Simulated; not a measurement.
## Ga2FeSe4: parallel and opposed starts

Aim: find out whether Ga2FeSe4 carries moments, and which collinear order costs least.

Calculated with an electronic-structure code; PBEsol with U = 3.6 eV on Fe d; plane-wave spin-polarised DFT, collinear, default PAW files, self-consistent single point.

## 1. The structure

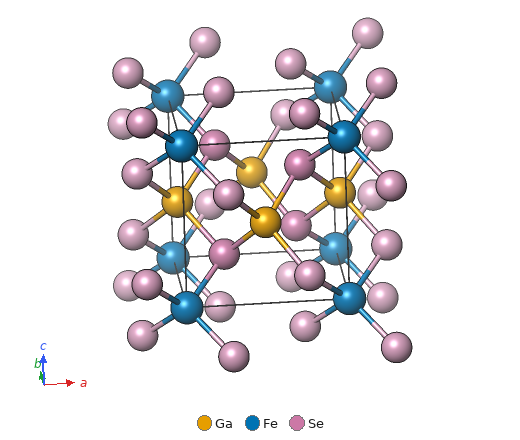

The cell as given, slightly off an axis (gallium orange, iron blue, selenium pink). Some periodic images of atoms are drawn too.

As a file:

```cif
data_structure
_symmetry_space_group_name_H-M 'P-42m'
_symmetry_Int_Tables_number 111
_cell_length_a 5.5165
_cell_length_b 5.5165
_cell_length_c 5.7449
_cell_angle_alpha 90.000
_cell_angle_beta 90.000
_cell_angle_gamma 90.000
_cell_volume 174.83
loop_
_atom_site_label
_atom_site_type_symbol
_atom_site_symmetry_multiplicity
_atom_site_Wyckoff_symbol
_atom_site_fract_x
_atom_site_fract_y
_atom_site_fract_z
_atom_site_occupancy
Ga1 Ga 2 f 0.00000 0.50000 0.50000 1
Fe1 Fe 1 a 0.00000 0.00000 0.00000 1
Se1 Se 4 n 0.74121 0.74121 0.23743 1
```

## 2. Order 1, typed as ferro +

The first start has every moment pointing the same way.

Contents of input.yaml:

```yaml
crystal:
  lattice:
    - [5.516532, 0.0, 0.0]
    - [0.0, 5.516532, 0.0]
    - [0.0, 0.0, 5.744866]
  atoms:
    - { symbol: Ga, position: [0.0, 0.5, 0.5] }
    - { symbol: Ga, position: [0.5, 0.0, 0.5] }
    - { symbol: Fe, position: [0.0, 0.0, 0.0], spin: 4.0 }
    - { symbol: Se, position: [0.741215, 0.741215, 0.237433] }
    - { symbol: Se, position: [0.258785, 0.258785, 0.237433] }
    - { symbol: Se, position: [0.258785, 0.741215, 0.762567] }
    - { symbol: Se, position: [0.741215, 0.258785, 0.762567] }
magnetization:
  spin_polarized: true
kpoints:
  mp_grid: { grid: [6, 6, 6] }
hamiltonian:
  xc: pbesol
  hubbard:
    sites: [{ species: Fe, l: d, u_eff: 3.6 }]
    projectors: ortho-atomic
scf:
  occupations: { method: fermi_dirac, width: 0.02 }
checkpoint:
  write: ground.run
  compress: false
  write_wavefunctions: false
  write_every: 100000
output:
  write_density: true
  write_potential: true
  elf: true
  volumetric_format: npy
```

Started as:

```console
$ dft run input.yaml --threads 4 --pin off --max-ram 8192MiB --backend cpu --events-out ev --progress --plain --runs-dir out
```

Numbers of over 12 decimals in the logs are rounded to 6 here.

Output:

```text
Engine: dft, aarch64-unknown-linux-gnu
Pseudopotentials: kind: paw
Pseudopotential: Ga, paw, valence charge 13, recommended cutoff 420 eV (normal), Ga.paw
Pseudopotential: Fe, paw, valence charge 16, recommended cutoff 420 eV (normal), Fe.paw
Pseudopotential: Se, paw, valence charge 16, recommended cutoff 420 eV (normal), Se.paw
Functional definition: PBEsol
  exchange = pbesol_x
  correlation = pbesol_c
Crystal: 7 atoms, lattice volume = 174.828 Å³
Basis set: ecut = 420 eV, 3399 PW (Γ)
Bands: 66, of which v1, the nominal top of the filled ones, is band 53 counted from 1 (52 counted from 0)
Symmetry: 8 space group operations
Space group: P-42m (ITA 111), of the structure as read, at distance tolerance 5.6e-5 Å
Magnetic group: BNS 111.251 (UNI 911), of the structure as read, at distance tolerance 5.6e-5 Å
k-points: 40 of 216 (time reversal used)
Non-local potential: Ga, projectors of the file, l = 0: 2, l = 1: 2, l = 2: 3, l = 3: 1
Non-local potential: Fe, projectors of the file, l = 0: 3, l = 1: 2, l = 2: 3, l = 3: 1
Non-local potential: Se, projectors of the file, l = 0: 2, l = 1: 2, l = 2: 3, l = 3: 1
PAW form: soft (Blöchl's): semilocal exchange-correlation on the pseudo side does not see the compensation charge
PAW frozen core: Ga, regenerated for the run's functional, and the local potential with it (the file was generated under x = pbe(κ = 0.804, μ = 0.219515), c = pbe(β = 0.066725))
PAW frozen core: Fe, regenerated for the run's functional, and the local potential with it (the file was generated under x = pbe(κ = 0.804, μ = 0.219515), c = pbe(β = 0.066725))
PAW frozen core: Se, regenerated for the run's functional, and the local potential with it (the file was generated under x = pbe(κ = 0.804, μ = 0.219515), c = pbe(β = 0.066725))
PAW one-centre angular grid: Ga, 590 points (default); XC on 64 Gauss nodes
PAW one-centre angular grid: Fe, 590 points (default); XC on 64 Gauss nodes
PAW one-centre angular grid: Se, 590 points (default); XC on 64 Gauss nodes
Initial density: superposition of atomic densities (chi_scale 0.1, normalization cell, long waves kept (reshape's long-wave potential 0.02 eV rms))
Starting moments: Σ|m| = 4 μB on 1 of 7 sites
Initial wavefunctions: pseudopotential atomic-orbital guess
Functional: x = pbesol(κ = 0.804, μ = 0.123457), c = pbesol(β = 0.046)
SCF iter   1: F=—  HF=-33633.404126 eV  |F-HF|=—  |Δ(HF+E_count)|=         —  Δρ=5.48e-2 (↑1.66e-2 ↓5.48e-2)  dr2=9.40e0  dr2_m=9.89e-1  M=3.942 μB ∫|m|=3.969 μB  β_m=0.30  ethr=3.10e-3  ⟨swp⟩=6.0  Hψ=18130  notcnv=0  defer=6
preconditioner: auto → Kerker (q_TF=auto, 2.510 Å⁻¹)  [metal: Δε(μ)=0.011 eV  Ē_g=12.918 eV  σ=0.020 eV  W_gap=0.14  n_scr=40 (ndim 8)  ℏωp=21.4 eV  f_vac=0.036  D(μ)=4.35/eV (n_scr^D=26)]
spin=Collinear: Kerker preconditioning applied to the charge; magnetization (m = ρ↑ − ρ↓) channel mixes plain (no charge-response kernel on spin).
SCF iter   2: F=—  HF=-33633.029917 eV  |F-HF|=—  |Δ(HF+E_count)|=   3.74e-1  Δρ=2.20e-2 (↑1.77e-2 ↓2.20e-2)  dr2=1.16e0  dr2_m=1.48e-1  M=4.001 μB ∫|m|=4.046 μB  β_m=1.00  ethr=3.10e-3  ⟨swp⟩=2.9  Hψ=11123  notcnv=0  defer=481
SCF iter   3: F=—  HF=-33633.265475 eV  |F-HF|=—  |Δ(HF+E_count)|=   2.36e-1  Δρ=1.46e-2 (↑1.22e-2 ↓1.46e-2)  dr2=7.90e-1  dr2_m=1.28e-2  M=4.000 μB ∫|m|=4.040 μB  β_m=0.30  ethr=1.10e-3  ⟨swp⟩=2.5  Hψ=9268  notcnv=0  defer=487
SCF iter   4: F=—  HF=-33633.297004 eV  |F-HF|=—  |Δ(HF+E_count)|=   3.15e-2  Δρ=8.06e-3 (↑8.06e-3 ↓3.84e-3)  dr2=6.84e-2  dr2_m=2.14e-2  M=4.000 μB ∫|m|=4.044 μB  β_m=1.00  ethr=7.46e-4  ⟨swp⟩=2.8  Hψ=10462  notcnv=0  defer=531
SCF iter   5: F=—  HF=-33633.379855 eV  |F-HF|=—  |Δ(HF+E_count)|=   8.29e-2  Δρ=2.79e-3 (↑2.79e-3 ↓1.88e-3)  dr2=4.08e-2  dr2_m=1.68e-3  M=4.000 μB ∫|m|=4.040 μB  β_m=1.00  ethr=6.46e-5  ⟨swp⟩=2.5  Hψ=10347  notcnv=0  defer=532
SCF iter   6: F=—  HF=-33633.454099 eV  |F-HF|=—  |Δ(HF+E_count)|=   7.42e-2  Δρ=1.58e-3 (↑1.58e-3 ↓1.25e-3)  dr2=6.69e-3  dr2_m=6.32e-4  M=4.000 μB ∫|m|=4.037 μB  β_m=0.30  ethr=3.85e-5  ⟨swp⟩=2.7  Hψ=10438  notcnv=0  defer=530
Mixer restart at iter 6: flushing history
spin-set hold released at iteration 6 (site moments contracting): the magnetisation degrees of freedom join the quasi-Newton model from the next iteration; the mixer history was flushed
SCF iter   7: F=—  HF=-33633.495306 eV  |F-HF|=—  |Δ(HF+E_count)|=   4.12e-2  Δρ=1.38e-3 (↑5.88e-4 ↓1.38e-3)  dr2=3.67e-3  dr2_m=6.33e-4  M=4.000 μB ∫|m|=4.034 μB  β_m=0.64  ethr=6.31e-6  ⟨swp⟩=2.5  Hψ=9665  notcnv=0  defer=530
SCF iter   8: F=—  HF=-33633.548970 eV  |F-HF|=—  |Δ(HF+E_count)|=   5.37e-2  Δρ=2.15e-3 (↑1.83e-3 ↓2.15e-3)  dr2=2.24e-2  dr2_m=4.23e-4  M=4.000 μB ∫|m|=4.033 μB  β_m=0.54  ethr=3.46e-6  ⟨swp⟩=2.8  Hψ=10474  notcnv=0  defer=523
SCF iter   9: F=—  HF=-33633.546095 eV  |F-HF|=—  |Δ(HF+E_count)|=   2.88e-3  Δρ=4.94e-4 (↑1.99e-4 ↓4.94e-4)  dr2=1.41e-3  dr2_m=8.72e-5  M=4.000 μB ∫|m|=4.031 μB  β_m=0.75  ethr=3.46e-6  ⟨swp⟩=2.5  Hψ=10414  notcnv=0  defer=525
[...]
iter 17 met the thresholds in force, and the SCF goes on: an eigenvalue changes by 0.81 meV, over its tolerance of 0.50 meV (output.eigenvalues, Limitations)
SCF iter  17: F=-33633.546190 eV  HF=-33633.546190 eV  |F-HF|=1.24e-8  |Δ(HF+E_count)|=   4.73e-9  Δρ=1.54e-6 (↑1.33e-6 ↓1.54e-6)  dr2=1.57e-8  dr2_m=1.65e-10  M=4.000 μB ∫|m|=4.031 μB  β_m=1.00  ethr=8.79e-11  ⟨swp⟩=1.0  Hψ=14531  notcnv=0
Mixer restart at iter 17: flushing history
SCF iter  18: F=-33633.546190 eV  HF=-33633.546190 eV  |F-HF|=3.22e-7  |Δ(HF+E_count)|=   5.45e-8  Δρ=7.64e-6 (↑5.24e-6 ↓7.64e-6)  dr2=3.26e-7  dr2_m=3.39e-9  M=4.000 μB ∫|m|=4.031 μB  β_m=1.00  ethr=1.48e-11  ⟨swp⟩=2.9  Hψ=9390  notcnv=0  κ⁻¹=1.0e0(r=1)
SCF iter  19: F=-33633.546190 eV  HF=-33633.546190 eV  |F-HF|=6.26e-10  |Δ(HF+E_count)|=   5.48e-8  Δρ=2.07e-7 (↑2.07e-7 ↓1.88e-7)  dr2=6.71e-10  dr2_m=9.89e-12  M=4.000 μB ∫|m|=4.031 μB  ethr=1.48e-11  ⟨swp⟩=1.0  Hψ=14843  notcnv=0
SCF 1 converged in 19 iterations: F = -33633.546190 eV  dr2 = 6.71e-10
  greatest PAW one-centre occupation: 1.004 electrons in one spin orbital (limit 2), on the Fe atom at site 2 (counted from 0), in its partial waves of l = 1
Symmetry: 4 space group operations
k-points: 44 of 216 (time reversal used)
Initial density: read from a saved state, or passed on in memory by an earlier SCF of this step, an earlier step, the calling program or the single point that the run made first
Starting moments: Σ|m| = 4 μB on 1 of 7 sites; this step starts from the density that it was given
Initial wavefunctions: those read from a saved state, or passed on in memory by an earlier step or the calling program
iter 1 solved again at ethr=1.00e-12 eV; its pass at ethr=9.43e-7 eV (dr2=6.72e-10 eV) is discarded
SCF iter   1: F=—  HF=-33633.546190 eV  |F-HF|=—  |Δ(HF+E_count)|=         —  Δρ=2.09e-7 (↑2.09e-7 ↓1.88e-7)  dr2=6.73e-10  dr2_m=1.04e-11  M=4.000 μB ∫|m|=4.031 μB  ethr=1.00e-12  ⟨swp⟩=1.0  Hψ=22492  notcnv=0
preconditioner: auto → Resta (q_TF=auto, 2.510 Å⁻¹)  ε∞=3.7  [insulator: Δε(μ)=0.509 eV  Ē_g=13.035 eV  σ=0.020 eV  W_gap=1.00  n_scr=40 (ndim 8)  ℏωp=21.4 eV  f_vac=0.100  D(μ)=0.00/eV (n_scr^D=0)  ε∞_Penn≈3.7]
spin=Collinear: Resta preconditioning applied to the charge; magnetization (m = ρ↑ − ρ↓) channel mixes plain (no charge-response kernel on spin).
SCF iter   2: F=—  HF=-33633.544159 eV  |F-HF|=—  |Δ(HF+E_count)|=   2.03e-3  Δρ=2.53e-4 (↑8.81e-5 ↓2.53e-4)  dr2=8.62e-5  dr2_m=1.27e-5  M=4.000 μB ∫|m|=4.031 μB  ethr=9.43e-7  ⟨swp⟩=1.0  Hψ=20660  notcnv=0
SCF iter   3: F=—  HF=-33633.546189 eV  |F-HF|=—  |Δ(HF+E_count)|=   2.03e-3  Δρ=1.61e-5 (↑1.43e-5 ↓1.61e-5)  dr2=1.78e-6  dr2_m=1.57e-8  M=4.000 μB ∫|m|=4.031 μB  ethr=3.19e-7  ⟨swp⟩=1.0  Hψ=12332  notcnv=0
SCF iter   4: F=-33633.546190 eV  HF=-33633.546190 eV  |F-HF|=5.09e-10  |Δ(HF+E_count)|=   8.58e-7  Δρ=2.08e-7 (↑1.57e-7 ↓2.08e-7)  dr2=6.09e-10  dr2_m=5.39e-12  M=4.000 μB ∫|m|=4.031 μB  ethr=9.43e-11  ⟨swp⟩=1.3  Hψ=12056  notcnv=0
SCF 2 converged in 4 iterations: F = -33633.546190 eV  dr2 = 6.09e-10
an SCF along what the orbitals of the run's state read of its open shells (or to have them read: on a GPU, or by another smearing), with 4 of the crystal's symmetry operations given up (44 k-points in place of 40), reached no lower state that the run goes on to. This is no proof of a minimum
SCF converged after 19 iterations
an eigenvalue changed by more than its tolerance at an iteration that met the thresholds in force, so the SCF went on 2 times, its first undamped step at iteration 17: the last check found none over its tolerance
Magnetization: 4.0000 μB (55.0000 up, 51.0000 down)
Absolute magnetization: 4.0257 μB (∫|ρ↑−ρ↓|, with the PAW one-centre terms)
Spin contamination: 0.0234 ħ² per cell (⟨S²⟩ above its minimum at these occupations)
Per-site moments (μB) at R_I (Å): [(0.012849, 1.017465), (0.012849, 1.017465), (3.366689, 1.005063), (0.035588, 1.005063), (0.035588, 1.005063), (0.035588, 1.005063), (0.035588, 1.005063)]
Free energy (F): -33633.546190 eV
Harris-Foulkes:  -33633.546190 eV  (|F-HF|=6.26e-10)
Internal energy: -33633.546190 eV  (E = F + TS)
E sigma→0 (E₀):  -33633.546190 eV
Entropy (-TS):   -0.000000 eV (-0.000 meV/atom)
Fermi energy:    6.950714 eV
--- Per-component energies (eV) ---
  E_band       = -2157.692518
  E_kinetic    = 1044.212960
  E_local      = -17790.168796  (includes V_loc(G=0)·N_el)
  E_nonlocal   = -1286.269005
  E_hartree    = 8398.424083
  E_xc         = -661.169233
  E_vxc        = -651.728582  (∫ρ·V_xc dr)
  E_hubbard    = 0.940133  (on-site DFT+U / exact-exchange correction)
  E_vhub       = -9.695583  (the Hubbard potential's part of the band-sum identity)
  E_paw        = -12713.136672  (= ΣΔE_a)
  E_vpaw       = -260.889692  (= ΣTr[D̂ρ^β])
  E_aug_tail   = -0.001700  (compensation charges beyond the density's cutoff)
  E_ewald      = -10632.316919
  E_core_change = 5.938959  (= ΣΔE_core)
  E_smearing   = -0.000000  (= −TS)
  E_closure    = -0.000000  (closes the sum)
  Σ components = -33633.546190   (vs F -33633.546190, Δ=0.00e0)
--- Band table (eV; the first three rows and the last of 80) ---
  k-point 0 ↑: bands = [... 49 lower, 4.5474, 4.5474, 5.1372, 6.5166, 6.6793, 6.6793, 7.5119, 8.5507, ... 9 higher]
  k-point 1 ↑: bands = [... 49 lower, 4.5507, 4.5507, 4.9538, 5.8441, 6.5260, 6.5260, 8.1362, 8.8755, ... 9 higher]
  k-point 2 ↑: bands = [... 49 lower, 4.5255, 4.6813, 4.6813, 5.0461, 6.1889, 6.1889, 8.8307, 9.4334, ... 9 higher]
  k-point 39 ↓: bands = [... 49 lower, 5.9836, 5.9836, 7.6190, 7.6190, 8.6070, 9.1988, 9.1988, 9.6570, ... 9 higher]
Occupation matrices written to <dir>
```

Elapsed: 1.9 min, on 4 threads of Arm Neoverse V1, shared host; peak memory 2.6 GiB; 7.4 min of CPU time.

Site moment by atom:

```csv
atom,site moment (μB)
Ga1,0.01
Ga2,0.01
Fe3,3.37
Se4,0.04
Se5,0.04
Se6,0.04
Se7,0.04
```

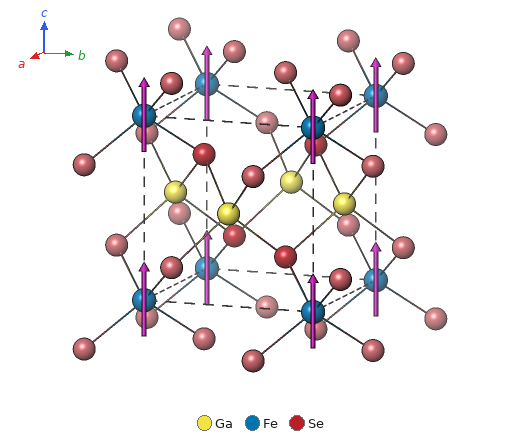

Site moment as arrows, the longest 3.37 μB. Up and down stand for the sign. Arrows give size and sign along the axis of quantisation, drawn up and down the page. Some periodic images of atoms are drawn too.

The run ends ferromagnetic, with moments up to 3.37 μB.

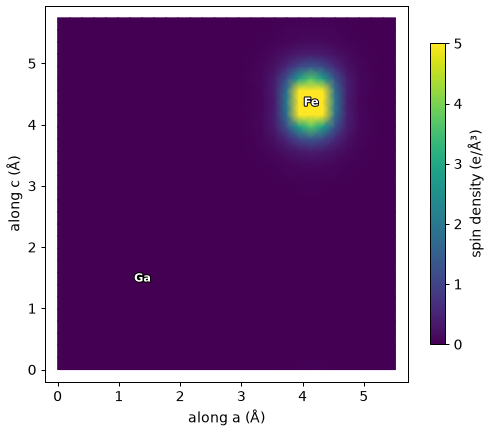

Spin density in the ac plane at fractional y = 0.000, with atoms of Ga and Fe within 0.2 Å of it. The map starts off the cell's origin, so that atoms lie inside it.

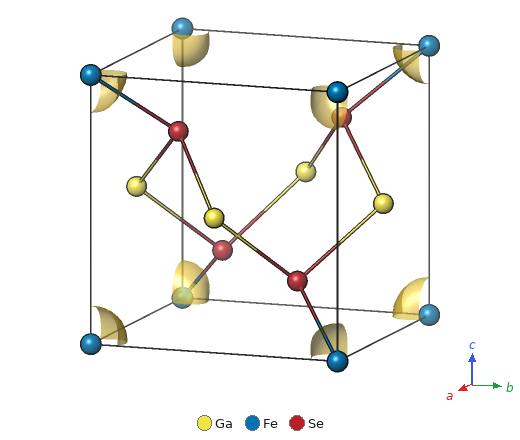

Surface of spin density = 0.38 e/Å³, which holds about 70 % of the integral of its size. Bonds to atoms that aren't drawn are left out.

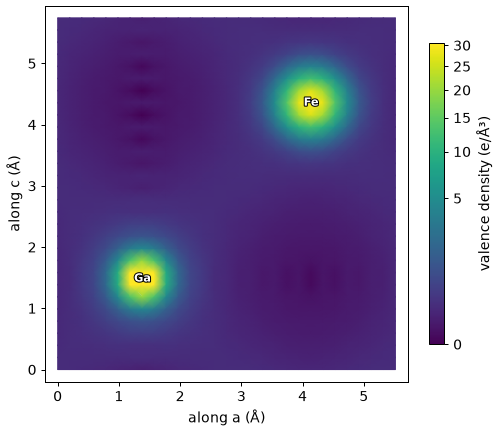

Valence density in the ac plane at fractional y = 0.000, with atoms of Ga and Fe within 0.2 Å of it. It is the smooth field of the valence electrons, not physical close to the nuclei. The map starts off the cell's origin, so that atoms lie inside it. The colour scale is stretched toward low values.

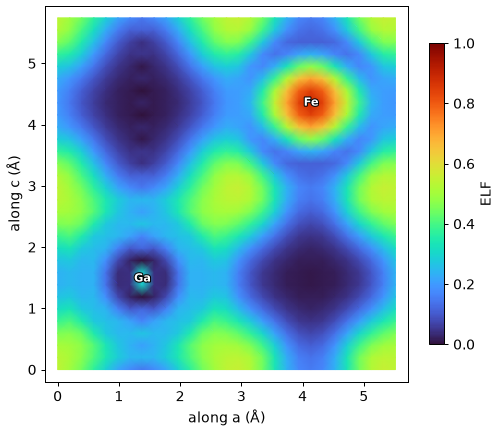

ELF in the ac plane at fractional y = 0.000, with atoms of Ga and Fe within 0.2 Å of it. It is the smooth field of the valence electrons, not physical close to the nuclei. The map starts off the cell's origin, so that atoms lie inside it.

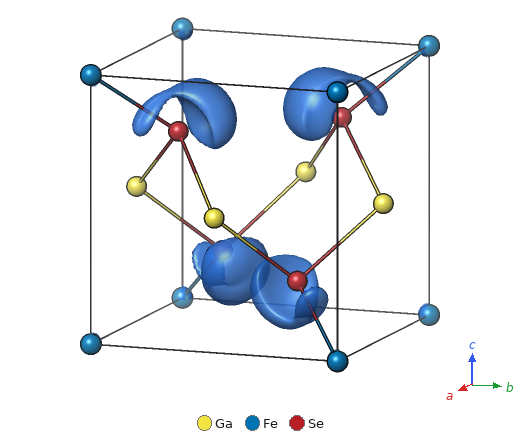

Surface of ELF = 0.81. Bonds to atoms that aren't drawn are left out.

(Part 1 of 3 ends here.)

[Logs and program files are shortened in this print: banners, set-up blocks, solver, clock and traceback lines can be left out without a mark of their own.]

[Logs are printed without paths, hosts, clocks, repeated set-up lines and the standing remarks that a program may print on its own settings, such as how far it seeks lower states.]

[Hosts, paths, dates, database ids (printed as entryN), source tags and the programs' standing remarks are cut or masked in the printed files.]

[Where a cell is said to come from a database of computed structures, the database is the Materials Project.]
